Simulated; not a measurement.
## Lattice dynamics of Li2O (Fm-3m)

How does Li2O (Fm-3m) vibrate, and is this structure a minimum?

Main program and level: unnamed code; DFT r2SCAN, scalar-relativistic, plane waves, PAW; PAW set soft_1.

The experiments to compare with:

“Metastable Cation-Disordered Niobium Tungsten Oxides as Li-ion Battery Anode Materials” (2023, arxiv:2306.08735) reports for Li2O, antifluorite, by Raman spectroscopy (reference compound, spectrum in the supplementary information): Raman mode (T2g) about 520 cm⁻¹ [reference compound quoted in passing for comparison; spectrum shown only in the …].

This is a report of a sequence of runs, with most program output left out.

### Step 1. Starting point

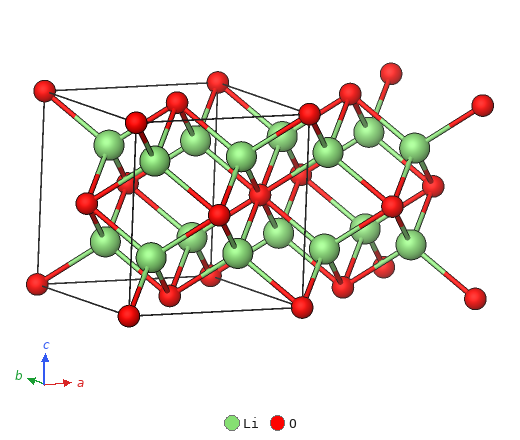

The cell as given, slightly off an axis (lithium green, oxygen red). 2×1×1 cells are drawn. This picture shows the conventional cell, with its axes. Some periodic images of atoms are drawn too.

### Step 2. Relaxation

Harmonic phonons are second derivatives at a point where the forces vanish, and they are wanted at zero stress, so atoms and cell are relaxed first.

The input, input.yaml:

```yaml
crystal:
  lattice:
    - [0.0, 2.305, 2.305]
    - [2.305, 0.0, 2.305]
    - [2.305, 2.305, 0.0]
  atoms:
    - { symbol: Li, position: [0.25, 0.25, 0.25] }
    - { symbol: Li, position: [0.75, 0.75, 0.75] }
    - { symbol: O, position: [0.0, 0.0, 0.0] }
kpoints:
  mp_grid: { grid: [8, 8, 8] }
hamiltonian:
  xc: r2scan
  pseudopotentials: { kind: paw, paw: { folder: soft_1 } }
scf:
  occupations: { method: gaussian, width: 0.02 }
output:
  forces: true
  stress: true
  eigenvalues: true
  write_density: true
  write_potential: true
  elf: true
  volumetric_format: npy
relax:
  adjacent_minimum: "off"
  f_tol: 0.005
  max_steps: 80
  cell: { stress_tol: 0.05 }
```

Launch:

```sh
> dft run input.yaml --threads 4 --pin off --max-ram 10240MiB --backend cpu --events-out ev --progress --plain --runs-dir out
```

Run time: 2.5 s. Hardware: 4 threads of Arm Neoverse V1, shared host; peak memory 0.34 GiB; 7.7 s of CPU time.

The steps of the relaxation:

| step | energy less that of the first step (eV) | largest force component (eV/Å) | pressure (GPa) | volume (Å³) |
| --- | --- | --- | --- | --- |
| 1 | 0.0000 | 0.0000 | -2.12 | 24.49 |
| 2 | -0.0023 | 0.0000 | -1.46 | 24.29 |
| 3 | -0.0044 | 0.0000 | 0.05 | 23.86 |
| 4 | -0.0044 | 0.0000 | 0.00 | 23.87 |
| 5* | -0.0042 | 0.0000 | 0.01 | 23.87 |

Relaxation steps marked * repeat the geometry before them on a plane-wave basis chosen anew for their cell, so energy and pressure can jump there.

Forces are held to the 48 operations that the run works with; a distortion that breaks them can't arise in this run.

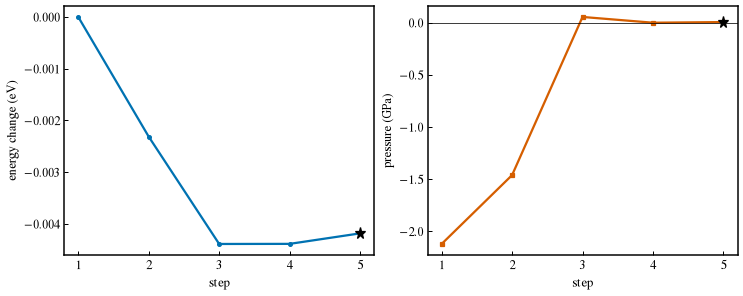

Energy and pressure along the relaxation. Stars mark steps on a basis chosen anew.

| conventional cell, symmetrised | before | after | change |
| --- | --- | --- | --- |
| a (Å) | 4.610 | 4.571 | -0.9 % |
| b (Å) | 4.610 | 4.571 | -0.9 % |
| c (Å) | 4.610 | 4.571 | -0.9 % |
| volume (Å³/atom) | 8.16 | 7.96 | -2.5 % |

Final coordinates:

```
Li O
1.0
     0.00000    2.28538    2.28538
     2.28538    0.00000    2.28538
     2.28538    2.28538    0.00000
Li O
2 1
Cartesian
  1.1427 1.1427 1.1427
  3.4281 3.4281 3.4281
  0.0000 0.0000 0.0000
```

Numbers from this step:

```yaml
pressure: 0.005802 GPa
gap_on_the_k_mesh: 5.772 eV
volume_per_atom: 7.958 Å³
direct_gap_on_mesh: 6.225 eV
```

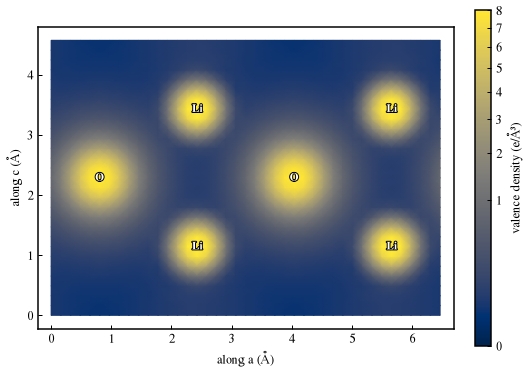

Valence density in the ac plane of a cell with a along [110], b along [-110] and c along [001] of the cube at fractional y = 0.000, with atoms of Li and O within 0.2 Å of it. It is the smooth field of the valence electrons, not physical close to the nuclei. The map starts off the cell's origin, so that atoms lie inside it. The colour scale is stretched toward low values.

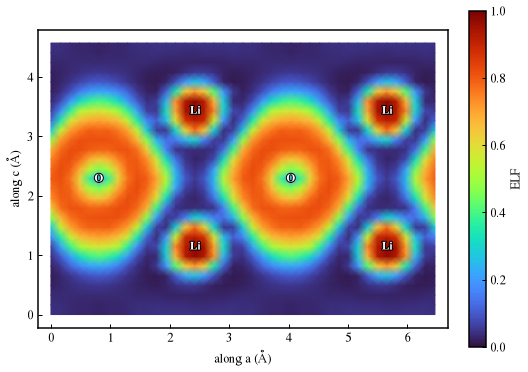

ELF in the ac plane of a cell with a along [110], b along [-110] and c along [001] of the cube at fractional y = 0.000, with atoms of Li and O within 0.2 Å of it. It is the smooth field of the valence electrons, not physical close to the nuclei. The map starts off the cell's origin, so that atoms lie inside it.

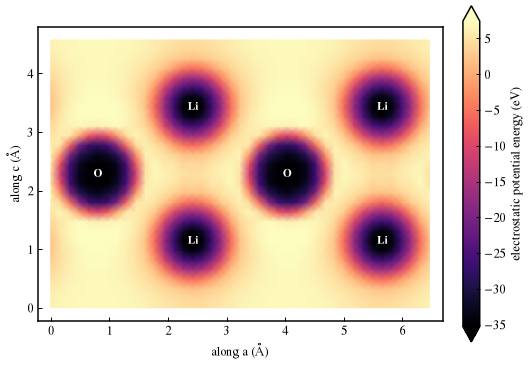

Electrostatic potential energy in the ac plane of a cell with a along [110], b along [-110] and c along [001] of the cube at fractional y = 0.000, with atoms of Li and O within 0.2 Å of it. With pseudopotentials it is smooth inside the atoms' cores, unlike the true potential. The map starts off the cell's origin, so that atoms lie inside it.

In this step the volume went from 8.16 to 7.96 Å³/atom.

### Step 3. Tight relaxation

Phonons need a cell at rest on their own settings, so the relaxation is repeated with tight tolerances on forces and stress on the k mesh and occupations of the first response run.

input.yaml, the sections that differ from step 2:

```yaml
crystal:
  lattice:
    - [0.0, 2.2853788618, 2.2853788618]
    - [2.2853788618, 0.0, 2.2853788618]
    - [2.2853788618, 2.2853788618, 0.0]
  atoms:
    - { symbol: Li, position: [0.25, 0.25, 0.25] }
    - { symbol: Li, position: [0.75, 0.75, 0.75] }
    - { symbol: O, position: [0.0, 0.0, 0.0] }
scf:
  occupations: { method: fixed }
output:
  forces: true
  stress: true
  eigenvalues: true
relax:
  adjacent_minimum: "off"
  f_tol: 0.001
  max_steps: 60
  cell: { stress_tol: 0.01 }
# kpoints, hamiltonian: as in step 2
```

Elapsed: 1.1 s, on 4 threads; peak memory 0.33 GiB; 3.3 s of CPU time.

Little changed from the start: no atom moved by 0.005 Å and no cell edge by 0.1 %.

The forces vanish by symmetry and the pressure is 0.006 GPa, within the tolerances set. The cell now holds 7.96 Å³/atom.

### Step 4. Zone-centre response

The zone centre comes first: it holds the modes that light can see, as far as symmetry allows. The response to a homogeneous field gives the Born charges and the dielectric tensor.

Edit input.yaml of step 3 so:

```diff
@@ -17,9 +17,6 @@
 output:
-  forces: true
-  stress: true
   eigenvalues: true
-relax:
-  adjacent_minimum: "off"
-  f_tol: 0.001
-  max_steps: 60
-  cell: { stress_tol: 0.01 }
+phonons:
+  method: dfpt
+  dielectric: true
+  rigid_motions: translations
```

Wall time 15 s (4 threads); peak memory 3.1 GiB; 56 s of CPU time.

Numbers from this step:

* sum-rule residual before enforcement: 1.67e-4 eV/Å²
* miss of the charge sum rule: 3.90e-5 e
* point group: m-3m
* highest optical mode at the zone centre (no LO-TO term): 547.0 cm⁻¹
* lowest optical zone-centre mode: 461.0 cm⁻¹
* mean high-frequency dielectric constant: 2.735
* largest Born charge (third of the trace): -1.797 e
* mean static dielectric constant: 6.948
* top of the zone-centre spectrum with the field: 734.9 cm⁻¹

Without the LO-TO term. Patterns of degenerate modes are one choice out of their space. Modes at Γ, with each element's share of the kinetic energy:

| mode | frequency (cm⁻¹) | symmetry | Li % | O % |
| --- | --- | --- | --- | --- |
| 1 | 0.0 | acoustic | 46 | 54 |
| 2 | 0.0 | acoustic | 46 | 54 |
| 3 | 0.0 | acoustic | 46 | 54 |
| 4 | 461.0 | T1u | 54 | 46 |
| 5 | 461.0 | T1u | 54 | 46 |
| 6 | 461.0 | T1u | 54 | 46 |
| 7 | 547.0 | T2g | 100 | 0 |
| 8 | 547.0 | T2g | 100 | 0 |
| 9 | 547.0 | T2g | 100 | 0 |

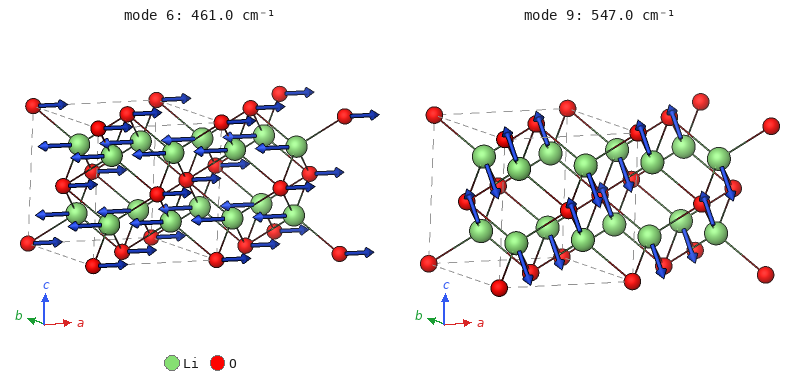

Displacement patterns of modes 6 and 9 at Γ; arrows are exaggerated. 2×1×1 conventional cells are drawn. Some periodic images of atoms are drawn too.

Optical modes at the zone centre, without and with the macroscopic field of the longitudinal modes; each column is sorted by frequency, so a row need not hold one and the same mode. Modes with and without the field, by row:

| rank among optical modes | no field (cm⁻¹) | q along (1, 0, 0) (cm⁻¹) |
| --- | --- | --- |
| 1 | 461 | 461 |
| 2 | 461 | 461 |
| 3 | 461 | 547 |
| 4 | 547 | 547 |
| 5 | 547 | 547 |
| 6 | 547 | 734.9 |

Born charge (rows field, columns displacement) (e), principal values of the symmetric part by kind of site:

| atom | atoms with these values | low | middle | high | mean |
| --- | --- | --- | --- | --- | --- |
| Li1 | 2 | 0.90 | 0.90 | 0.90 | 0.90 |
| O3 | 1 | -1.80 | -1.80 | -1.80 | -1.80 |

In full for Li1:

```
0.90 0.00 0.00
0.00 0.90 0.00
0.00 0.00 0.90
```

High-frequency dielectric tensor:

```
2.73 0.00 0.00
0.00 2.73 0.00
0.00 0.00 2.73
```

Static dielectric tensor (ions relaxed, fixed cell):

```
6.95 0.00 0.00
0.00 6.95 0.00
0.00 0.00 6.95
```

Transverse modes. Infrared lines, with heights relative to the strongest:

| position (cm⁻¹) | label | relative intensity |
| --- | --- | --- |
| 461 | T1u | 100 |
| 547 | T2g | 0.0 |

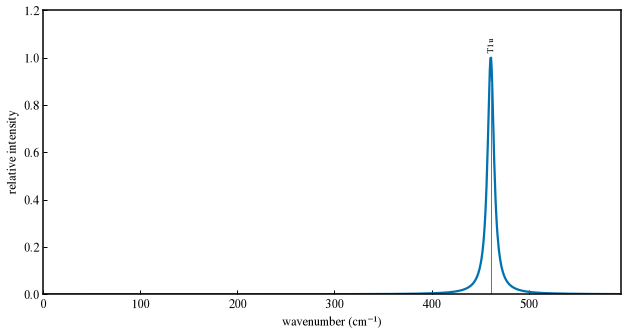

The infrared spectrum, broadened with Lorentzians of width 8 cm⁻¹; bars mark the lines.

Before it was imposed, the acoustic sum rule was missed by 1.7e-4 eV/Å² and the charge sum rule by 3.9e-5 e. Small misses are needed for a sound result but don't prove that mesh and cutoff are converged. The lowest optical mode is real, 461 cm⁻¹.

### Step 5. The dispersion

Stability and thermal properties need the whole zone. Linear response on a 4×4×4 q mesh gives force constants as far as a supercell of that size would, and the tensors from the zone-centre run are typed in so that the long-range dipole term is interpolated apart.

input.yaml, the sections that differ from step 4:

```yaml
phonons:
  method: dfpt
  qmesh: [4, 4, 4]
  temperatures: { t_max: 1000, t_step: 50 }
  qpath:
    path:
      - [[0.0, 0.0, 0.0], [0.5, 0.0, 0.5], [0.625, 0.25, 0.625]]
      - [[0.375, 0.375, 0.75], [0.0, 0.0, 0.0], [0.5, 0.5, 0.5], [0.5, 0.25, 0.75], [0.5, 0.0, 0.5]]
    npoints: 10
  non_analytic_term:
    high_frequency_dielectric_tensor: [[2.7345, 0.0, 0.0], [0.0, 2.7345, 0.0], [0.0, 0.0, 2.7345]]
    born_effective_charges:
      - { species: Li, tensor: [[0.8985, 0.0, 0.0], [0.0, 0.8985, 0.0], [0.0, 0.0, 0.8985]] }
      - { species: Li, tensor: [[0.8985, 0.0, 0.0], [0.0, 0.8985, 0.0], [0.0, 0.0, 0.8985]] }
      - { species: O, tensor: [[-1.797, 0.0, 0.0], [0.0, -1.797, 0.0], [0.0, 0.0, -1.797]] }
    source: "zone-centre run at this cell"
# crystal, kpoints, hamiltonian, scf, output: as in step 4
```

The job ended after 2.6 min (4 threads; peak memory 4.2 GiB).

Numbers from this step:

```
sum-rule residual before enforcement                    : 1.07e-5 eV/Å²
lowest frequency on the path                            : 0 cm⁻¹
highest frequency on the path or at a solved wavevector : 745.7 cm⁻¹
mean frequency                                          : 446.2 cm⁻¹
Debye temperature (second moment)                       : 869 K
logarithmic mean frequency                              : 421.2 cm⁻¹
lowest mode on the q mesh (acoustic modes at Γ apart)   : 188.0 cm⁻¹
zero-point energy per atom                              : 82.98 meV
heat capacity at 300 K                                  : 17.16 J/(mol atoms K)
vibrational entropy at 300 K                            : 11.91 J/(mol atoms K)
```

Frequencies (cm⁻¹) solved at each irreducible wavevector; negative means imaginary. Frequencies by wavevector, by row:

| q in reciprocal lattice units | star | mode 1 | mode 2 | mode 3 | mode 4 | mode 5 | mode 6 | mode 7 | mode 8 | mode 9 |
| --- | --- | --- | --- | --- | --- | --- | --- | --- | --- | --- |
| 0 0 0 | 1 | 0 | 0 | 0 | 461 | 461 | 461 | 547 | 547 | 547 |
| 0 0 0.25 | 8 | 191.3 | 191.3 | 273.1 | 461.7 | 461.7 | 525.2 | 525.2 | 547.3 | 691.5 |
| 0 0 -0.5 | 4 | 287.1 | 287.1 | 421 | 467.3 | 467.3 | 488.2 | 488.2 | 586 | 586.6 |
| 0 0.25 0.25 | 6 | 188 | 188 | 339.5 | 426.2 | 431.9 | 431.9 | 575.6 | 575.6 | 738.4 |
| 0 0.25 -0.5 | 24 | 295 | 320.9 | 336.2 | 399.3 | 403.5 | 467.3 | 565.9 | 592.7 | 691.5 |
| 0 0.25 -0.25 | 12 | 242.9 | 298.5 | 390.5 | 429.2 | 435.1 | 468.4 | 511.3 | 610.2 | 661.5 |
| 0 -0.5 -0.5 | 3 | 249.3 | 292.2 | 292.2 | 379.5 | 379.5 | 482.1 | 602.6 | 602.6 | 745.7 |
| 0.25 -0.5 -0.25 | 6 | 267.2 | 275.9 | 387.3 | 434.9 | 434.9 | 476.4 | 476.4 | 657.2 | 676.8 |

Interpolated from a 4×4×4 q mesh, with the LO-TO term (at Γ the limit along the path; where Γ stands inside the path, tables give the limit on arrival). Phonon branches along the path, in cm⁻¹:

| point | branch 1 | branch 2 | branch 3 | branch 4 | branch 5 | branch 6 | branch 7 | branch 8 | branch 9 |
| --- | --- | --- | --- | --- | --- | --- | --- | --- | --- |
| Γ | 0 | 0 | 0 | 461 | 461 | 547 | 547 | 547 | 735 |
| X | 249 | 292 | 292 | 380 | 380 | 482 | 603 | 603 | 746 |
| U | 260 | 340 | 357 | 360 | 421 | 461 | 574 | 603 | 702 |
| jump to K | 260 | 340 | 357 | 360 | 421 | 461 | 574 | 603 | 702 |
| Γ | 0 | 0 | 0 | 461 | 461 | 547 | 547 | 547 | 735 |
| L | 287 | 287 | 421 | 467 | 467 | 488 | 488 | 586 | 587 |
| W | 267 | 276 | 387 | 435 | 435 | 476 | 476 | 657 | 677 |
| X | 249 | 292 | 292 | 380 | 380 | 482 | 603 | 603 | 746 |

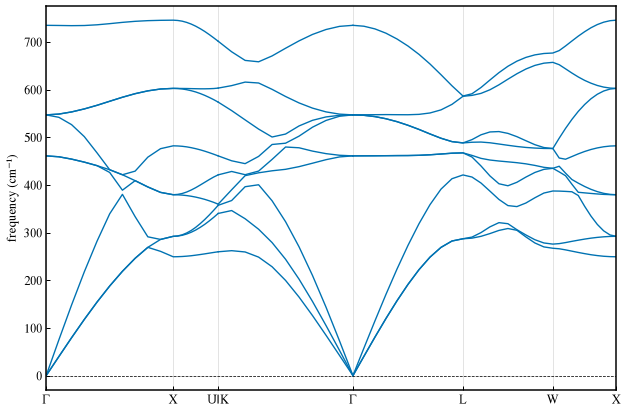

Phonon branches along the path.

The phonon density of states has structure finer than the step of the table below, so its rows give means over 50 cm⁻¹, whole bins alone (the curve runs from 5 to 745 cm⁻¹). Peaks (cm⁻¹: height): 285.0: 0.0245, 405.0: 0.0327, 435.0: 0.0338, 465.0: 0.0349, 605.0: 0.0196, 675.0: 0.0122.

Tetrahedra on a 24×24×24 mesh, mean over bins of 10 cm-1. Interpolated from a 4×4×4 q mesh. The phonon density of states by wavenumber; means over each step:

| wavenumber (cm⁻¹) | phonon density of states (1/cm⁻¹/cell) |
| --- | --- |
| 50 | 2.2e-4 |
| 100 | 9.1e-4 |
| 150 | 0.00223 |
| 200 | 0.00467 |
| 250 | 0.0137 |
| 300 | 0.0209 |
| 350 | 0.0135 |
| 400 | 0.0244 |
| 450 | 0.0300 |
| 500 | 0.0164 |
| 550 | 0.0147 |
| 600 | 0.0164 |
| 650 | 0.00938 |
| 700 | 0.0101 |

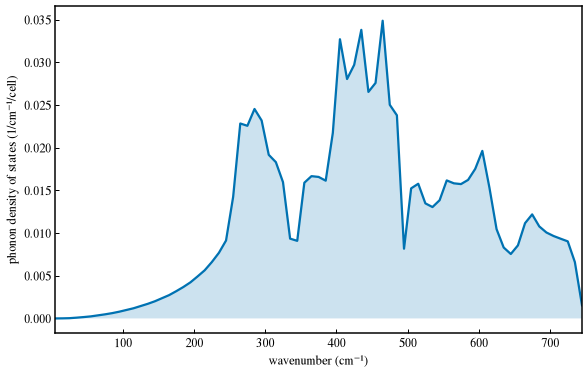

Phonon density of states against wavenumber.

The partial phonon density of states has structure finer than the step of the table below, so its rows give means over 25 cm⁻¹, whole bins alone (the curve runs from -10 to 778 cm⁻¹). Peaks (cm⁻¹: height): Li 272.5: 0.0171, 485.6: 0.0166, 599.6: 0.0179, 669.0: 0.0099; O 297.3: 0.00884, 406.3: 0.0189, 460.8: 0.0171.

Phonopy on the run's constants, 21x21x21 mesh, Gaussian sigma 5.6 cm-1. Interpolated from a 4×4×4 q mesh. Table of partial phonon density of states by wavenumber; means over each step; values in 1/cm⁻¹/cell:

| wavenumber (cm⁻¹) | Li | O |
| --- | --- | --- |
| 25 | 2.6e-5 | 2.9e-5 |
| 50 | 9.5e-5 | 1.1e-4 |
| 75 | 2.3e-4 | 2.7e-4 |
| 100 | 4.5e-4 | 5.2e-4 |
| 125 | 6.7e-4 | 7.5e-4 |
| 150 | 0.00103 | 0.00114 |
| 175 | 0.00152 | 0.00162 |
| 200 | 0.00229 | 0.00234 |
| 225 | 0.00347 | 0.00327 |
| 250 | 0.00826 | 0.00451 |
| 275 | 0.0161 | 0.00659 |
| 300 | 0.0129 | 0.00825 |
| 325 | 0.00827 | 0.00650 |
| 350 | 0.00642 | 0.00607 |
| 375 | 0.00754 | 0.00945 |
| 400 | 0.0100 | 0.0157 |
| 425 | 0.0130 | 0.0171 |
| 450 | 0.0146 | 0.0147 |
| 475 | 0.0158 | 0.0102 |
| 500 | 0.0130 | 0.00177 |
| 525 | 0.0130 | 6.3e-4 |
| 550 | 0.0148 | 1.8e-4 |
| 575 | 0.0157 | 3.6e-4 |
| 600 | 0.0170 | 8.0e-4 |
| 625 | 0.0107 | 7.0e-4 |
| 650 | 0.00771 | 9.7e-4 |
| 675 | 0.00955 | 0.00162 |
| 700 | 0.00797 | 0.00187 |
| 725 | 0.00652 | 0.00173 |
| 750 | 0.00134 | 2.0e-4 |

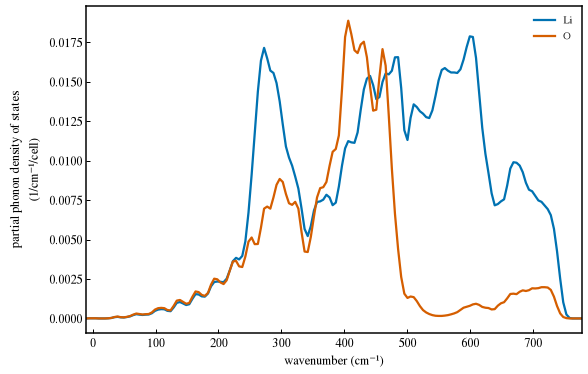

Partial phonon density of states, plotted against wavenumber.

(Part 1 of 2 ends here.)

[Logs are printed without paths, hosts, clocks, repeated set-up lines and the standing remarks that a program may print on its own settings, such as how far it seeks lower states.]

[Hosts, paths, dates, database ids (printed as entryN), source tags and the programs' standing remarks are cut or masked in the printed files.]
